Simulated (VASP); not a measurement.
# Infrared lines of Te

Tellurium (Te), trigonal, space group P3₁21 (No. 152); a = 4.276 Å and c = 5.934 Å. The modes were computed with LDA in VASP (8 × 8 × 6 k-points), at the computed lattice constants. Each line is drawn with a width of 4 cm⁻¹, chosen for the plot; the lines are those of transverse modes, and the longitudinal ones of polar modes lie higher.

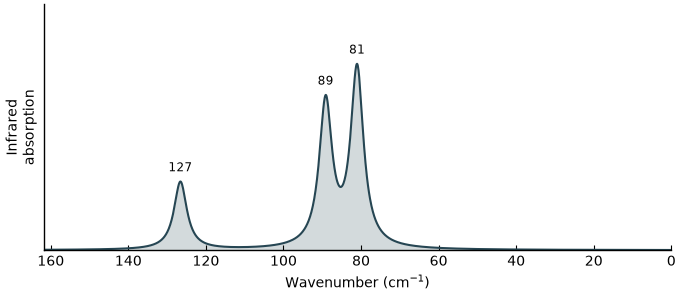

The primitive cell has three atoms, so there are 6 optical modes at the zone centre; they fall on four frequencies. The strongest infrared line is the one at 81.0 cm⁻¹.

Run time: 14 min on 2 MPI ranks of Intel Xeon Platinum 8259CL at 2.50GHz (Skylake/Cascade Lake), shared host (VASP, DFPT phonons and dielectric response, LDA, Te, 3 atoms, k-mesh 8×8×6, cutoff 450 eV).
